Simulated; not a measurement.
# LiF (Fm-3m): V_F, q = +1, part 2 of 2

Wanted: the geometry of V_F at charge +1 in LiF (Fm-3m), and the states that it brings. We take a cell of 54 host atoms with 1 F taken out.

Plane-wave PAW DFT, PBEsol and HSE06; relaxation and single points of a defect supercell at fixed charge in a uniform background.

So far: The starting structure; Geometry, PBEsol.

**3. Geometry, HSE06**

Level of this step: plane-wave PAW DFT, HSE06; relaxation of all atoms of a supercell at fixed charge in a uniform background; PAW set soft_1.

A change of functional changes the forces, most of all where a carrier localises, so the structure is relaxed again under HSE06.

The sampling is now the zone centre alone.

The input, qp1.hrelax/input.yaml:

```yaml
crystal:
  checkpoint: "../qp1.relax.run"
  host: checkpoint
total_charge: 1
basis:
  ecutwfc: 420
  xc_grid: 2
hamiltonian:
  xc: hse06
  pseudopotentials: { kind: paw, paw: { folder: soft_1 } }
kpoints:
  mp_grid: { grid: [1, 1, 1] }
scf:
  occupations: { method: fixed }
  max_iter: 60
output:
  forces: true
  charged_corrections:
    epsilon: 2.09
    static_epsilon: 9.46
    defect_position: [0.5, 0.5, 0.5]
relax:
  f_tol: 0.03
  max_steps: 40
  escape_saddle: false
checkpoint:
  read: "../qp1.relax.run"
  write: "../qp1.hrelax.run"
  compress: false
  write_wavefunctions: true
  write_every: 100000
```

Command:

```bash
dft run input.yaml --threads 4 --pin off --max-ram 14131MiB --backend cpu --events-out ev --progress --plain --runs-dir out
```

Numbers of over 12 decimals in the logs are rounded to 6 here.

Log:

```text
[...]
Warning: checkpoint.read: hamiltonian.xc differs: saved pbesol, current hse06; the SCF iterates under this deck's functional from the saved state
crystal.checkpoint: the structure is that of <dir>, a `relax` run, at its step 4: its result, under pbesol at a charge of 1 e; 53 atoms read, 0 with a starting moment; this deck's functional is hse06; crystal.structure_sha256 for this input is
exact exchange: scf.exx.singularity resolves to wigner_seitz, which cuts the screened interaction at the faces of the exchange supercell's Wigner-Seitz cell, so that each pair interacts once, at the shortest of its separations (the periodic images that this [...]
[...]
davidson cushion auto → on  (no smearing: the cushion is to keep the highest requested band from converging to the state above it; pin scf.eigensolver.cushion to override)
Crystal: 53 atoms, lattice volume = 434.138 Å³
Basis set: ecut = 420 eV, 8441 PW (Γ), exchange–correlation on 120×120×120 points (8 copies of the dense FFT grid, shifted against one another)
Bands: 184, of which v1, the nominal top of the filled ones, is band 131 counted from 1 (130 counted from 0)
Symmetry: 1 space group operations
[...]
k-points: 1
[...]
iter 1 solved again at ethr=2.22e-4 eV; its pass at ethr=1.00e-1 eV (dr2=5.82e-1 eV) is discarded
[...]
SCF iter   7: F=-26630.727420 eV  HF=-26630.727420 eV  |F-HF|=1.78e-8  |Δ(HF+E_count)|=   4.93e-7  Δρ=2.81e-6  dr2=1.39e-8  ethr=1.46e-10  ⟨swp⟩=5.0  Hψ=576  notcnv=0
SCF 1 converged in 7 iterations: F = -26630.727420 eV  dr2 = 1.39e-8
[...]
Exchange kernel: α = 0.2500, screened, ω = 0.2079 Å⁻¹, Wigner–Seitz truncation, v(0) = 756.1773 eV·Å³, q-mesh 1×1×1, nearest image of the exchange supercell L = 8.50 Å, pair-density grid 36×36×36, without the augmentation charges, whose exchange is taken in [...]
Frozen-core exchange: fock
[...]
SCF iter   7: F=-26629.506215 eV  HF=-26629.506272 eV  |F-HF|=5.67e-5  |Δ(HF+E_count)|=   7.98e-5  Δρ=2.13e-5  dr2=5.35e-6  ethr=5.63e-9  ⟨swp⟩=4.0  Hψ=650  notcnv=0
SCF 2 stopped early in 7 iterations: F = -26629.506215 eV  dr2 = 5.35e-6
  Residual-converged pass: ⟨swp⟩=2.0  Hψ=352  notcnv=0  max |occ|·‖R‖ = 5.5e-6 eV (tolerance 6.7e-6 eV)  dr2=5.35e-6  dr2_onsite=1.01e-7  max |Δocc| = 0.0e0
hybrid outer 1: dexx = +6.126e-2 eV, tail = 1.13e-4 eV
SCF iter   1: F=—  HF=-26629.507920 eV  |F-HF|=—  |Δ(HF+E_count)|=         —  Δρ=4.96e-5  dr2=7.52e-6  ethr=2.16e-7  ⟨swp⟩=3.0  Hψ=479  notcnv=0
[...]
SCF iter   4: F=-26629.507920 eV  HF=-26629.507920 eV  |F-HF|=6.40e-10  |Δ(HF+E_count)|=   1.77e-8  Δρ=5.90e-7  dr2=8.84e-10  ethr=3.79e-11  ⟨swp⟩=3.0  Hψ=530  notcnv=0
SCF 3 converged in 4 iterations: F = -26629.507920 eV  dr2 = 8.84e-10
[...]
hybrid outer 2: dexx = +1.159e-6 eV, tail = 2.95e-8 eV, Δε = 6.20e-4 eV (about 1.04e-5 eV left of the loop's levels), ΔF = 9.42e-4 eV/Å (tail 1.86e-4)
relax step   1: F+E_penalty+E_count = -26629.50792031 eV  Δ(F+E_penalty+E_count) = +0.000e0 eV  max|allowed force component| = 4.570e-2 eV/Å  Δτ_max = 0.0000 Å  (18 SCF iters, accepted)
[...]
SCF iter   6: F=-26629.508505 eV  HF=-26629.508505 eV  |F-HF|=1.52e-7  |Δ(HF+E_count)|=   3.77e-7  Δρ=3.35e-6  dr2=6.78e-8  ethr=1.08e-11  ⟨swp⟩=3.0  Hψ=957  notcnv=0
SCF 4 converged in 6 iterations: F = -26629.508505 eV  dr2 = 6.78e-8
[...]
hybrid outer 1: dexx = +7.935e-4 eV, tail = 9.74e-7 eV
SCF iter   1: F=—  HF=-26629.508485 eV  |F-HF|=—  |Δ(HF+E_count)|=         —  Δρ=3.04e-6  dr2=4.74e-8  ethr=1.86e-9  ⟨swp⟩=3.0  Hψ=467  notcnv=0
SCF iter   2: F=-26629.508485 eV  HF=-26629.508485 eV  |F-HF|=5.20e-10  |Δ(HF+E_count)|=   1.63e-8  Δρ=1.43e-6  dr2=3.91e-9  ethr=1.72e-11  ⟨swp⟩=4.0  Hψ=549  notcnv=0
SCF 5 converged in 2 iterations: F = -26629.508485 eV  dr2 = 3.91e-9
[...]
relax step   2: F+E_penalty+E_count = -26629.50848459 eV  Δ(F+E_penalty+E_count) = -5.643e-4 eV  max|allowed force component| = 2.419e-2 eV/Å  Δτ_max = 0.0024 Å  (8 SCF iters, accepted)
hybrid SCF converged: 2 outer / 8 inner (+0 warm-up), last move |dexx| = 1.56e-8 eV, tail = 8.90e-9 eV
Stability not checked: this state was not tested for a lower state beside it, because the functional holds exact exchange (a hybrid, or Hartree-Fock), whose exchange loop this test does not read (fock_operator; see scf.lower_state_search)
Free energy (F): -26629.508485 eV
[...]
Internal energy: -26629.508485 eV  (E = F + TS)
E sigma→0 (E₀):  -26629.508485 eV
Fermi energy:    -0.775217 eV
[...]
--- Forces (eV/Å), atoms counted from 1 ---
  atom   1  Li     0.00036014    -0.00019808    -0.00036188
  atom   2  F     -0.00102094    -0.00114255    -0.00075580
  [... 7 atoms left out ...]
  atom  10  F     -0.00018824     0.00345288     0.00383509
  [... 5 atoms left out ...]
  atom  16  F     -0.00481624     0.00456425     0.00026613
  [... 9 atoms left out ...]
  atom  26  F      0.00337944     0.00383135     0.00033702
  [... 1 atom left out ...]
  atom  28  Li     0.00114916     0.00031240    -0.02361988
  [... 2 atoms left out ...]
  atom  31  F     -0.00004336     0.00452560    -0.00474125
  atom  32  Li    -0.00001337    -0.02380044     0.00089715
  [... 1 atom left out ...]
  atom  34  Li     0.02369034     0.00001801    -0.00059505
  [... 9 atoms left out ...]
  atom  44  Li    -0.02396239    -0.00009101     0.00099416
  [... 1 atom left out ...]
  atom  46  Li     0.00038634     0.02419035    -0.00005867
  [... 3 atoms left out ...]
  atom  50  Li    -0.00030017    -0.00037599     0.02349759
  [... 3 atoms left out ...]
  max |Σ_I F_I| component: 1.32e-4 eV/Å
--- Charged-cell corrections in eV (Makov–Payne, q = +1.000 e, ε = 9.460) ---
[...]
E_corr1          = +0.290309  (monopole, q²α_M/2εL)
[...]
--- Band table (eV) ---
[...]
guard bands above this table: 17 of the run's 184 bands. The solve was not asked for them (output.publish_guard_bands: true or output.eigenvalues: true publishes all)
--- Relaxed structure (2 steps of the walk, 2 accepted, 0 SCFs on fresh bases) ---
  F+E_penalty+E_count = -26629.50848459 eV   max|allowed force component| = 2.419e-2 eV/Å
  atoms:
    - { symbol: Li, position: [0.000292, -0.000600, 0.000923] }
    - { symbol: F, position: [0.166602, 0.165729, 0.167287] }
    [... 7 atoms left out ...]
    - { symbol: F, position: [0.173919, 0.499395, 0.500971] }
    [... 5 atoms left out ...]
    - { symbol: F, position: [0.173869, 0.825771, 0.500956] }
    [... 9 atoms left out ...]
    - { symbol: F, position: [0.500240, 0.499406, 0.174617] }
    [... 1 atom left out ...]
    - { symbol: Li, position: [0.316809, 0.315896, 0.684389] }
    [... 2 atoms left out ...]
    - { symbol: F, position: [0.500258, 0.825784, 0.174552] }
    - { symbol: Li, position: [0.316769, 0.682844, 0.317513] }
    [... 1 atom left out ...]
    - { symbol: Li, position: [0.316803, 0.682879, 0.684381] }
    [... 9 atoms left out ...]
    - { symbol: Li, position: [0.683699, 0.315913, 0.317516] }
    [... 1 atom left out ...]
    - { symbol: Li, position: [0.683724, 0.315931, 0.684375] }
    [... 3 atoms left out ...]
    - { symbol: Li, position: [0.683734, 0.682871, 0.317463] }
    [... 3 atoms left out ...]
```

Elapsed: 49 s, on 4 threads of Arm Neoverse V1, shared host; peak memory 0.93 GiB; 2.9 min of CPU time.

No atom moved by 0.005 Å in the relaxation.

The largest force component ends at 0.0242 eV/Å, within the tolerance of 0.03 eV/Å. The energy fell by 0.00 eV.

Neighbours of the ideal centre at the end:

```
atom  distance (Å)
Li32         2.198
Li44         2.203
Li50         2.203
Li34         2.207
Li28         2.207
Li46         2.212
 F26         2.767
 F31         2.767
 F10         2.770
 F16         2.770
 F43         2.771
 F33         2.773
 F22         2.774
 F45         2.777
 F12         2.777
 F39         2.778
```

**4. Single point on the relaxed structure**

This run also reports how far each state near the gap is spread.

The input, qp1.hyb/input.yaml:

```yaml
crystal:
  checkpoint: "../qp1.hrelax.run"
  host: checkpoint
total_charge: 1
basis:
  ecutwfc: 420
  xc_grid: 2
hamiltonian:
  xc: hse06
  pseudopotentials: { kind: paw, paw: { folder: soft_1 } }
kpoints:
  mp_grid: { grid: [1, 1, 1] }
scf:
  occupations: { method: fixed }
  max_iter: 60
output:
  forces: true
  charged_corrections:
    epsilon: 2.09
    static_epsilon: 9.46
    defect_position: [0.5, 0.5, 0.5]
  eigenvalues: true
  eigenstates: { localisation: true }
  populations: true
checkpoint:
  read: "../qp1.hrelax.run"
  write: "../qp1.hyb.run"
  compress: false
  write_wavefunctions: false
  write_every: 100000
```

Log:

```text
[...]
Crystal: 53 atoms, lattice volume = 434.138 Å³
Basis set: ecut = 420 eV, 8441 PW (Γ), exchange–correlation on 120×120×120 points (8 copies of the dense FFT grid, shifted against one another)
Bands: 184, of which v1, the nominal top of the filled ones, is band 131 counted from 1 (130 counted from 0)
Symmetry: 1 space group operations
[...]
k-points: 1
[...]
Stability of the state it starts from, as read at its close in the unpolarized treatment: not read, because the functional holds exact exchange (a hybrid, or Hartree-Fock), whose exchange loop this test does not read (fock_operator)
[...]
Frozen-core exchange: fock
[...]
SCF iter   2: F=-26629.508485 eV  HF=-26629.508485 eV  |F-HF|=1.09e-10  |Δ(HF+E_count)|=  3.20e-10  Δρ=7.41e-7  dr2=6.28e-10  ethr=4.04e-12 (applied; sched 1.12e-12)  ⟨swp⟩=3.0  Hψ=416  notcnv=0
SCF 1 converged in 2 iterations: F = -26629.508485 eV  dr2 = 6.28e-10
[...]
[... 3 atoms left out ...]
  atom  50  Li    -0.00030002    -0.00037552     0.02349519
  [... 3 atoms left out ...]
  max |Σ_I F_I| component: 1.48e-5 eV/Å
--- Charged-cell corrections in eV (Makov–Payne, q = +1.000 e, ε = 2.090 of the electrons, 9.460 with the ions) ---
[...]
E_corr1          = +1.314032  (monopole, q²α_M/2εL)
  F Makov-Payne    = n/a  (the rows are of the electrons' constant alone; dft place-levels tells what screens the charge)
[...]
--- Band table (eV) ---
[...]
--- Löwdin populations: 53 sites ---
  site symbol       q [e]
     0     Li      2.2037
     1      F      7.7396
  [... 7 atoms left out ...]
     9      F      7.7379
  [... 5 atoms left out ...]
    15      F      7.7379
  [... 9 atoms left out ...]
    25      F      7.7379
  [... 1 atom left out ...]
    27     Li      2.1935
  [... 2 atoms left out ...]
    30      F      7.7379
    31     Li      2.1935
  [... 1 atom left out ...]
    33     Li      2.1935
  [... 9 atoms left out ...]
    43     Li      2.1935
  [... 1 atom left out ...]
    45     Li      2.1935
  [... 3 atoms left out ...]
    49     Li      2.1935
  [... 3 atoms left out ...]
  spilling = 0.004860 (of n_electrons = 262.000000)
[key lines of the parts left out:]
Free energy (F): -26629.508485 eV
Fermi energy:    -0.775220 eV
```

Elapsed: 21 s, on 4 threads; peak memory 0.94 GiB.

In the SCF lines HF is the Harris–Foulkes energy and dr2 the Hartree energy of the density residual, in eV; the loop may stop once dr2 is under the threshold and the program's other checks hold. Hψ counts applications of the Hamiltonian.

From eigenstates.tsv, first k-point; energies on the run's zero. The participation number counts the atoms that a state is spread over, of 53; bands count from 0.

```
spin  band  energy (eV)  occupation  participation  largest share on  share
both   125       -0.884        2.00           13.5                F2   0.14
both   126       -0.883        2.00           13.8                F4   0.13
both   127       -0.883        2.00           14.1                F8   0.13
both   128       -0.775        2.00           26.1                F2   0.06
both   129       -0.775        2.00           26.2                F4   0.06
both   130       -0.775        2.00           26.2               F47   0.06
both   131        8.627        0.00           12.8              Li28   0.11
both   132       11.287        0.00           49.8               Li1   0.03
both   133       12.367        0.00           39.3               F16   0.04
both   134       12.367        0.00           42.5               F47   0.04
both   135       12.367        0.00           39.9               F43   0.04
```

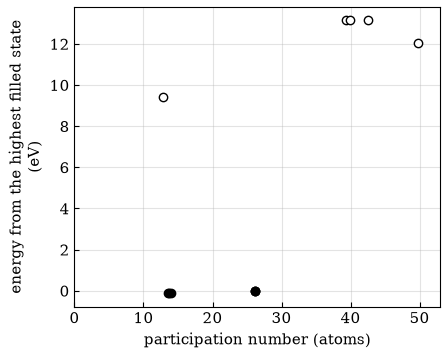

States next to the filling edge at the first k-point: energy against spread. Filled marks are occupied, open marks empty.

Under HSE06 at the zone centre alone, the highest filled state is spread over 26 of 53 atoms, and the lowest empty one, 9.40 eV above it, is spread over 13 of 53 atoms.

Löwdin populations of the atoms near the centre, and their excess over far atoms of the same element, which can also hold differences between inequivalent host sites (the log counts sites from 0):

```
atom  distance from the centre (Å)  electrons  excess
Li32                          2.20      2.193  -0.012
Li44                          2.20      2.193  -0.012
Li50                          2.20      2.194  -0.012
Li34                          2.21      2.193  -0.012
Li28                          2.21      2.194  -0.012
Li46                          2.21      2.194  -0.012
 F26                          2.77      7.738  -0.003
 F31                          2.77      7.738  -0.003
```

**5. Single point on the relaxed structure**

The energy is taken again at one point at (¼, ¼, ¼), on the same structure.

The sampling is now one point at (¼, ¼, ¼).

qp1.hybq/input.yaml, as its differences from qp1.hyb/input.yaml of step 4:

```diff
@@ -11,3 +11,3 @@
 kpoints:
-  mp_grid: { grid: [1, 1, 1] }
+  mp_grid: { grid: [1, 1, 1], shift: [0.25, 0.25, 0.25] }
 scf:
@@ -22,7 +22,5 @@
   eigenvalues: true
-  eigenstates: { localisation: true }
-  populations: true
 checkpoint:
   read: "../qp1.hrelax.run"
-  write: "../qp1.hyb.run"
+  write: "../qp1.hybq.run"
   compress: false
```

Log:

```text
[...]
Warning: kpoints.mp_grid.shift: disabling space-group detection — at a shift other than 0 and half a step a hybrid functional's run that is held to the crystal's symmetry can end above its lowest state, and by default nothing tells of it, so the full k-mesh [...]
[...]
Crystal: 53 atoms, lattice volume = 434.138 Å³
Basis set: ecut = 420 eV, 8441 PW (Γ), exchange–correlation on 120×120×120 points (8 copies of the dense FFT grid, shifted against one another)
Bands: 184, of which v1, the nominal top of the filled ones, is band 131 counted from 1 (130 counted from 0)
Symmetry: 1 space group operations
k-points: 1
[...]
SCF iter   4: F=-26630.986628 eV  HF=-26630.986913 eV  |F-HF|=2.86e-4  |Δ(HF+E_count)|=   1.55e-3  Δρ=6.25e-4  dr2=8.86e-4  ethr=3.22e-6  ⟨swp⟩=3.0  Hψ=409  notcnv=0
SCF 1 stopped early in 4 iterations: F = -26630.986628 eV  dr2 = 8.86e-4
[...]
Frozen-core exchange: fock
[...]
--- Forces (eV/Å), atoms counted from 1 ---
  atom   1  Li     0.00036580    -0.00019615    -0.00036278
  atom   2  F     -0.00099007    -0.00109827    -0.00072883
  [... 7 atoms left out ...]
  atom  10  F     -0.00035348     0.00270379     0.00305496
  [... 5 atoms left out ...]
  atom  16  F     -0.00099007     0.00076596     0.00027549
  [... 9 atoms left out ...]
  atom  26  F      0.00267643     0.00309786     0.00015631
  [... 1 atom left out ...]
  atom  28  Li    -0.00051944    -0.00136912    -0.01891365
  [... 2 atoms left out ...]
  atom  31  F     -0.00005155     0.00077253    -0.00095769
  atom  32  Li    -0.00168729    -0.01909068    -0.00078090
  [... 1 atom left out ...]
  atom  34  Li     0.01898446     0.00169490     0.00107645
  [... 9 atoms left out ...]
  atom  44  Li    -0.01925277    -0.00176478    -0.00068558
  [... 1 atom left out ...]
  atom  46  Li     0.00206196     0.01948049     0.00161843
  [... 3 atoms left out ...]
  atom  50  Li     0.00137941     0.00130039     0.01878986
  [... 3 atoms left out ...]
  max |Σ_I F_I| component: 2.94e-5 eV/Å
[...]
E_corr1          = +1.314032  (monopole, q²α_M/2εL)
[...]
--- Band table (eV) ---
[...]
[key lines of the parts left out:]
Free energy (F): -26629.726175 eV
Fermi energy:    -0.802062 eV
```

Run time: 74 s. Hardware: 4 threads; peak memory 1.1 GiB; 4.3 min of CPU time.

Under HSE06 at one point at (¼, ¼, ¼) the largest force component on this structure is 0.02 eV/Å. Filled and empty levels lie 9.52 eV apart.

From the caveats of place-levels on the HSE06 run of this state at one point at (¼, ¼, ¼), each cut to its opening words:

- charge +1: how wide its charge is, is not read beside other atoms or cores, and a band state would take no correction
- charge +1: its alignment with the host at atomic sites is doubtful: the cell is too small to show whether the defect's potential has decayed: take a larger one

**6. Summary of results**

| Item | Value |
| --- | --- |
| charge | +1 |
| total moment | none, the run has no spin polarisation |
| energy gained in the first finished relaxation of this state as set up | 1.48 eV, from the randomly displaced start |
| largest displacement from the ideal sites (HSE06) | 0.20 Å, counted against the far atoms |
| atoms nearest to the centre (HSE06) | Li 2.20, Li 2.20, Li 2.20, Li 2.21, Li 2.21, Li 2.21 Å |
| correction by place-levels, image charge and alignment (HSE06) | 0.12 eV |
| highest filled state at the first k-point | spread over 26 of 53 atoms |
| lowest empty state at the first k-point | 9.40 eV above it, spread over 13 of 53 atoms |

What this shows: At charge +1 the cell relaxes by 1.48 eV from its start (a figure that depends in part on that start) in its first finished relaxation; after the last one (HSE06) atoms stand up to 0.20 Å from the ideal sites; at the first k-point the highest filled state is spread over 26 of 53 atoms and the lowest empty one lies 9.40 eV above it. place-levels (HSE06) holds charge +1 at 0 μB, and puts (+1/0) at 7.62 eV above the valence top, with a gap of 11.55 eV. The energy fell by 1.478 eV from the randomly displaced start; against the sites as typed, Li50 ends farthest off, by 0.20 Å, once the mean shift is taken out. What this leaves open: one k-point off the zone centre stands for the whole zone; the images are only 8.5 Å apart.

[Logs are printed without paths, hosts, clocks, repeated set-up lines and the standing remarks that a program may print on its own settings, such as how far it seeks lower states.]

[Hosts, paths, dates, database ids (printed as entryN), source tags and the programs' standing remarks are cut or masked in the printed files.]

[A defect's name tells the site on which it was built; relaxed atoms can leave that site.]

[For some hosts the program warned that the k-mesh of the response run may be too coarse for force constants and the static dielectric constant; such warnings are not shown here.]
